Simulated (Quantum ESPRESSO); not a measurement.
## Collinear magnetic orders of SrMn2As2 with Quantum ESPRESSO

Does SrMn2As2 prefer parallel or opposed moments, or none?

Calculated with Quantum ESPRESSO 7.5; LDA; plane waves with GBRV 1.5 LDA potentials, no spin-orbit coupling.

Experimental background.

“Incommensurate and commensurate antiferromagnetic states in CaMn2As2 and SrMn2As2 revealed by 75As NMR” (2021, arxiv:2112.00836) quotes from earlier work for SrMn2As2, trigonal CaAl2Si2-type (single crystal, earlier work, 5 K): moment (ordered moment per Mn, collinear Neel AFM, in ab plane) 3.6 μB [literature value cited from earlier neutron diffraction work].

### Step 1. Set-up

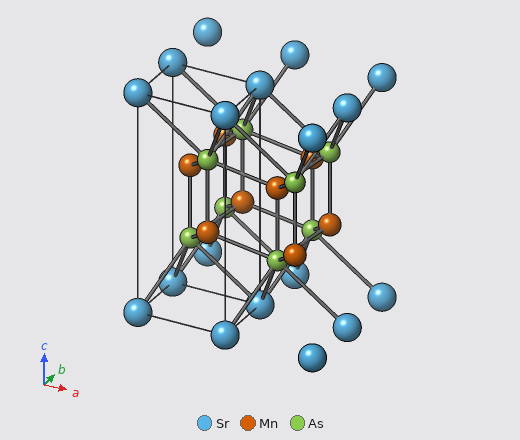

Start, viewed slightly off an axis; strontium blue, manganese orange, arsenic green. 2×2×1 cells are drawn. Bonds to atoms that aren't drawn are left out. Some periodic images of atoms are drawn too.

Structure file:

```cif
data_structure
_symmetry_space_group_name_H-M 'P-3m1'
_symmetry_Int_Tables_number 164
_cell_length_a 4.0763
_cell_length_b 4.0763
_cell_length_c 7.3515
_cell_angle_alpha 90.000
_cell_angle_beta 90.000
_cell_angle_gamma 120.000
_cell_volume 105.79
loop_
_atom_site_label
_atom_site_type_symbol
_atom_site_symmetry_multiplicity
_atom_site_Wyckoff_symbol
_atom_site_fract_x
_atom_site_fract_y
_atom_site_fract_z
_atom_site_occupancy
Sr1 Sr 1 a 0.00000 0.00000 0.00000 1
Mn1 Mn 2 d 0.66667 0.33333 0.38768 1
As1 As 2 d 0.66667 0.33333 0.71796 1
```

The cell comes from Materials Project 2023-11-01, a database of computed structures, and need not be the stable phase.

### Step 2. Run 1 (ferro ++)

The signs are those of the starting moments on the seeded atoms, the atoms that are given a moment.

The input, pw.in:

```
&CONTROL
  calculation = 'scf'
  prefix = 'pwscf'
  outdir = './tmp'
  pseudo_dir = './pseudo'
  disk_io = 'nowf'
/
&SYSTEM
  ibrav = 0
  nat = 5
  ntyp = 3
  ecutwfc = 50
  ecutrho = 350
  nbnd = 38
  occupations = 'smearing'
  smearing = 'fd'
  degauss = 0.00999582
  nspin = 2
  starting_magnetization(1) = 0
  starting_magnetization(2) = 0.2333
  starting_magnetization(3) = 0
/
&ELECTRONS
  conv_thr = 1d-08
  electron_maxstep = 150
  mixing_beta = 0.3
/
ATOMIC_SPECIES
Sr     87.6200 sr_lda_v1.uspp.F.UPF
Mn     54.9380 mn_lda_v1.5.uspp.F.UPF
As     74.9216 as_lda_v1.uspp.F.UPF
CELL_PARAMETERS angstrom
   4.0763099881    0.0000000000    0.0000000000
  -2.0381549941    3.5301880034    0.0000000000
   0.0000000000    0.0000000000    7.3514670000
ATOMIC_POSITIONS crystal
Sr      0.0000000000    0.0000000000    0.0000000000
Mn      0.6666666700    0.3333333300    0.3876830000
Mn      0.3333333300    0.6666666700    0.6123170000
As      0.6666666700    0.3333333300    0.7179570000
As      0.3333333300    0.6666666700    0.2820430000
K_POINTS automatic
8 8 4 0 0 0
```

Command:

```console
> OMP_NUM_THREADS=1 mpirun -n 4 pw.x -nk 4 -in pw.in > pw.out
```

What it wrote:

```text
Program PWSCF v.7.5 starts

     Message from routine setup:
     using ibrav=0 with symmetry is DISCOURAGED, use correct ibrav instead

     K-points division:     npool     =       4
     Subspace diagonalization in iterative solution of the eigenvalue problem:

     G-vector sticks info
     --------------------
     sticks:   dense  smooth     PW     G-vecs:    dense   smooth      PW
     Sum        1417     823    241                78887    34185    5361

     Using Slab Decomposition

     bravais-lattice index     =            0
     lattice parameter (alat)  =       7.7031  a.u.
     unit-cell volume          =     713.8972 (a.u.)^3
     number of atoms/cell      =            5
     number of atomic types    =            3
     number of electrons       =        50.00
     number of Kohn-Sham states=           38
     kinetic-energy cutoff     =      50.0000  Ry
     charge density cutoff     =     350.0000  Ry
     scf convergence threshold =      1.0E-08
     mixing beta               =       0.3000
     number of iterations used =            8  plain     mixing
     Exchange-correlation= SLA  PZ   NOGX NOGC
                           (   1   1   0   0   0   0   0)

     celldm(1)=   7.703109  celldm(2)=   0.000000  celldm(3)=   0.000000
     celldm(4)=   0.000000  celldm(5)=   0.000000  celldm(6)=   0.000000

     crystal axes: (cart. coord. in units of alat)
               a(1) = (   1.000000   0.000000   0.000000 )
               a(2) = (  -0.500000   0.866025   0.000000 )
               a(3) = (   0.000000   0.000000   1.803461 )

     reciprocal axes: (cart. coord. in units 2 pi/alat)
               b(1) = (  1.000000  0.577350 -0.000000 )
               b(2) = (  0.000000  1.154701  0.000000 )
               b(3) = (  0.000000 -0.000000  0.554489 )

     PseudoPot. # 1 for Sr read from file:
     sr_lda_v1.uspp.F.UPF
     Pseudo is Ultrasoft + core correction, Zval = 10.0
     Generated by new atomic code, or converted to UPF format
     Using radial grid of  883 points,  6 beta functions with:
                l(1) =   0
                l(2) =   0
                l(3) =   1
                l(4) =   1
                l(5) =   2
                l(6) =   2
     Q(r) pseudized with  6 coefficients,  rinner =    1.400   1.400   1.400
                                                       1.400   1.400

     PseudoPot. # 2 for Mn read from file:
     mn_lda_v1.5.uspp.F.UPF
     Pseudo is Ultrasoft + core correction, Zval = 15.0
     Generated by new atomic code, or converted to UPF format
     Using radial grid of  859 points,  6 beta functions with:
                l(1) =   0
                l(2) =   0
                l(3) =   1
                l(4) =   1
                l(5) =   2
                l(6) =   2
     Q(r) pseudized with  8 coefficients,  rinner =    0.950   0.950   0.950
                                                       0.950   0.950

     PseudoPot. # 3 for As read from file:
     as_lda_v1.uspp.F.UPF
     Pseudo is Ultrasoft + core correction, Zval =  5.0
     Generated by new atomic code, or converted to UPF format
     Using radial grid of  875 points,  6 beta functions with:
                l(1) =   0
                l(2) =   0
                l(3) =   1
                l(4) =   1
                l(5) =   2
                l(6) =   2
     Q(r) pseudized with  8 coefficients,  rinner =    1.300   1.300   1.300
                                                       1.300   1.300

     atomic species   valence    mass     pseudopotential
     Sr               10.00    87.62000     Sr( 1.00)
     Mn               15.00    54.93800     Mn( 1.00)
     As                5.00    74.92160     As( 1.00)

     Starting magnetic structure
     atomic species   magnetization
     Sr              0.000
     Mn              0.233
     As              0.000

     12 Sym. Ops., with inversion, found

   Cartesian axes

     site n.     atom                  positions (alat units)
         1        Sr     tau(   1) = (   0.0000000   0.0000000   0.0000000  )
         2        Mn     tau(   2) = (   0.5000000   0.2886751   0.6991713  )
         3        Mn     tau(   3) = (  -0.0000000   0.5773503   1.1042900  )
         4        As     tau(   4) = (   0.5000000   0.2886751   1.2948076  )
         5        As     tau(   5) = (  -0.0000000   0.5773503   0.5086536  )

     number of k points=    35  Fermi-Dirac smearing, width (Ry)=  0.0100
                       cart. coord. in units 2pi/alat
        k(    1) = (   0.0000000   0.0000000   0.0000000), wk =   0.0039062
        k(    2) = (   0.0000000   0.0000000   0.1386223), wk =   0.0078125
        k(    3) = (   0.0000000   0.0000000  -0.2772447), wk =   0.0039062
        k(    4) = (   0.0000000   0.1443376   0.0000000), wk =   0.0234375
        k(    5) = (   0.0000000   0.1443376   0.1386223), wk =   0.0234375
        [... 30 further k-points ...]

     Dense  grid:    78887 G-vectors     FFT dimensions: (  45,  45,  90)

     Smooth grid:    34185 G-vectors     FFT dimensions: (  36,  36,  64)

     Check: negative core charge=   -0.000005
     Generating pointlists ...
     new r_m :   0.3174 (alat units)  2.4450 (a.u.) for type    1
     new r_m :   0.2457 (alat units)  1.8927 (a.u.) for type    2
     new r_m :   0.2457 (alat units)  1.8927 (a.u.) for type    3

     Initial potential from superposition of free atoms

     starting charge      48.9724, renormalised to      50.0000

     negative rho (up, down):  3.177E-02 3.177E-02
     Starting wfcs are   47 randomized atomic wfcs

     Self-consistent Calculation

     iteration #  1     ecut=    50.00 Ry     beta= 0.30
     Davidson diagonalization with overlap
     ethr =  1.00E-02,  avg # of iterations =  2.9

     negative rho (up, down):  3.148E-02 3.150E-02

     total energy              =    -572.06262027 Ry
     estimated scf accuracy    <       1.35048134 Ry

     total magnetization       =     5.65 Bohr mag/cell
     absolute magnetization    =     5.92 Bohr mag/cell

     iteration #  2     ecut=    50.00 Ry     beta= 0.30
     Davidson diagonalization with overlap
     ethr =  2.70E-03,  avg # of iterations =  2.3

     negative rho (up, down):  3.145E-02 3.147E-02

     total energy              =    -572.16322062 Ry
     estimated scf accuracy    <       0.96660432 Ry

     total magnetization       =     5.12 Bohr mag/cell
     absolute magnetization    =     5.76 Bohr mag/cell

     iteration #  3     ecut=    50.00 Ry     beta= 0.30
     Davidson diagonalization with overlap
     ethr =  1.93E-03,  avg # of iterations =  1.6

     negative rho (up, down):  3.147E-02 3.151E-02

     total energy              =    -572.30190976 Ry
     estimated scf accuracy    <       0.38849282 Ry

     total magnetization       =     5.98 Bohr mag/cell
     absolute magnetization    =     6.36 Bohr mag/cell

     [... further iterations left out ...]

     iteration # 11     ecut=    50.00 Ry     beta= 0.30
     Davidson diagonalization with overlap
     ethr =  2.34E-08,  avg # of iterations =  2.2

     negative rho (up, down):  3.194E-02 3.201E-02

     total energy              =    -572.33966825 Ry
     estimated scf accuracy    <       0.00000088 Ry

     total magnetization       =     5.40 Bohr mag/cell
     absolute magnetization    =     5.89 Bohr mag/cell

     iteration # 12     ecut=    50.00 Ry     beta= 0.30
     Davidson diagonalization with overlap
     ethr =  1.76E-09,  avg # of iterations =  4.9

     negative rho (up, down):  3.194E-02 3.201E-02

     total energy              =    -572.33966905 Ry
     estimated scf accuracy    <       0.00000007 Ry

     total magnetization       =     5.40 Bohr mag/cell
     absolute magnetization    =     5.89 Bohr mag/cell

     iteration # 13     ecut=    50.00 Ry     beta= 0.30
     Davidson diagonalization with overlap
     ethr =  1.33E-10,  avg # of iterations =  3.4

     negative rho (up, down):  3.194E-02 3.201E-02

     total energy              =    -572.33966909 Ry
     estimated scf accuracy    <       0.00000003 Ry

     total magnetization       =     5.40 Bohr mag/cell
     absolute magnetization    =     5.89 Bohr mag/cell

     iteration # 14     ecut=    50.00 Ry     beta= 0.30
     Davidson diagonalization with overlap
     ethr =  6.33E-11,  avg # of iterations =  2.0

     negative rho (up, down):  3.194E-02 3.201E-02

     Magnetic moment per site  (integrated on atomic sphere of radius R)
     atom   1 (R=0.317)  charge=  8.1458  magn=  0.0016
     atom   2 (R=0.246)  charge= 13.1102  magn=  2.5654
     atom   3 (R=0.246)  charge= 13.1102  magn=  2.5654
     atom   4 (R=0.246)  charge=  2.7066  magn= -0.0767
     atom   5 (R=0.246)  charge=  2.7066  magn= -0.0767

     End of self-consistent calculation

     [... lines left out ...]
     the Fermi energy is     9.2894 ev

!    total energy              =    -572.33966910 Ry
     estimated scf accuracy    <          5.2E-09 Ry
     smearing contrib. (-TS)   =      -0.02106394 Ry
     internal energy E=F+TS    =    -572.31860516 Ry

     The total energy is F=E-TS. E is the sum of the following terms:
     one-electron contribution =    -359.54783776 Ry
     hartree contribution      =     196.51018803 Ry
     xc contribution           =    -133.03778556 Ry
     ewald contribution        =    -276.24316987 Ry

     total magnetization       =     5.40 Bohr mag/cell
     absolute magnetization    =     5.88 Bohr mag/cell

     convergence has been achieved in  14 iterations

=------------------------------------------------------------------------------=
   JOB DONE.
=------------------------------------------------------------------------------=
```

Elapsed: 78 s, on 4 MPI ranks of Intel Xeon 6975P-C (Granite Rapids), shared host; peak memory 0.82 GiB; 5.1 min of CPU time.

Spin moment in the atom's sphere by atom:

| atom | spin moment in the atom's sphere (μB) |
| --- | --- |
| Sr1 | 0.00 |
| Mn2 | 2.57 |
| Mn3 | 2.57 |
| As4 | -0.08 |
| As5 | -0.08 |

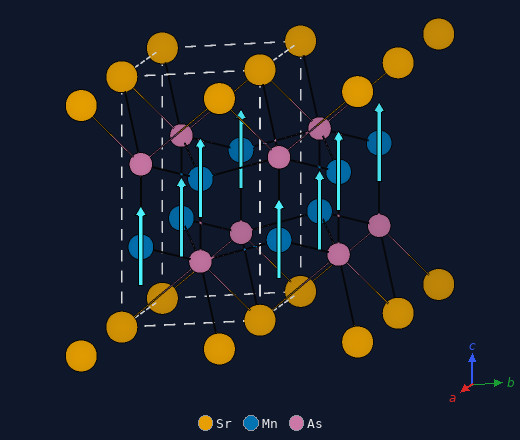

Spin moment in the atom's sphere as arrows, the longest 2.57 μB. Up and down stand for the sign. Arrows give size and sign along the axis of quantisation, drawn up and down the page. Bonds to atoms that aren't drawn are left out. 2×2×1 cells are drawn. Some periodic images of atoms are drawn too.

This step gave:

```
smearing term TS       : 0.2866 eV
magnetization          : 5.402 μB
absolute magnetization : 5.885 μB
final state            : ferromagnetic
```

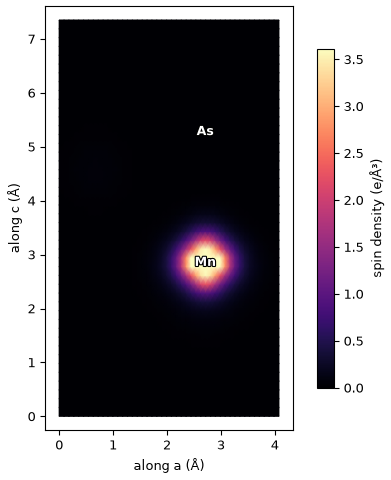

Spin density in the ac plane at fractional y = 0.333, with atoms of Mn and As within 0.2 Å of it.

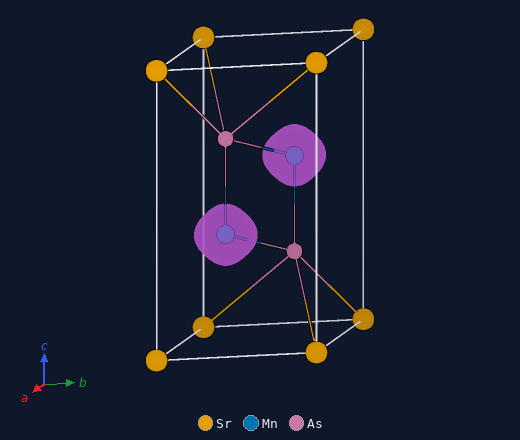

Surface of spin density = 0.31 e/Å³, which holds about 70 % of the integral of its size. Bonds to atoms that aren't drawn are left out.

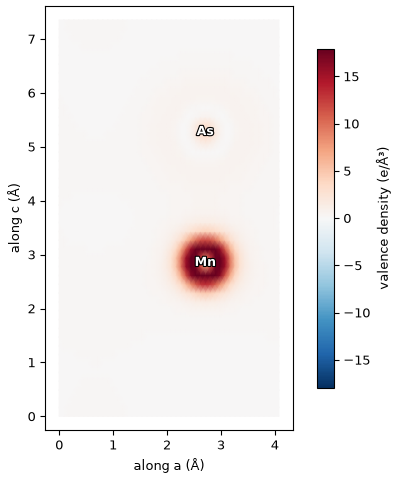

Valence density in the ac plane at fractional y = 0.333, with atoms of Mn and As within 0.2 Å of it. It is the smooth field of the valence electrons, not physical close to the nuclei.

(Continued in part 2 of 2.)

[Logs and program files are shortened in this print: banners, set-up blocks, solver, clock and traceback lines can be left out without a mark of their own.]

[Logs are printed without paths, hosts, clocks, repeated set-up lines and the standing remarks that a program may print on its own settings, such as how far it seeks lower states.]

[Hosts, paths, dates, database ids (printed as entryN), source tags and the programs' standing remarks are cut or masked in the printed files.]

[Where a cell is said to come from a database of computed structures, the database is the Materials Project.]
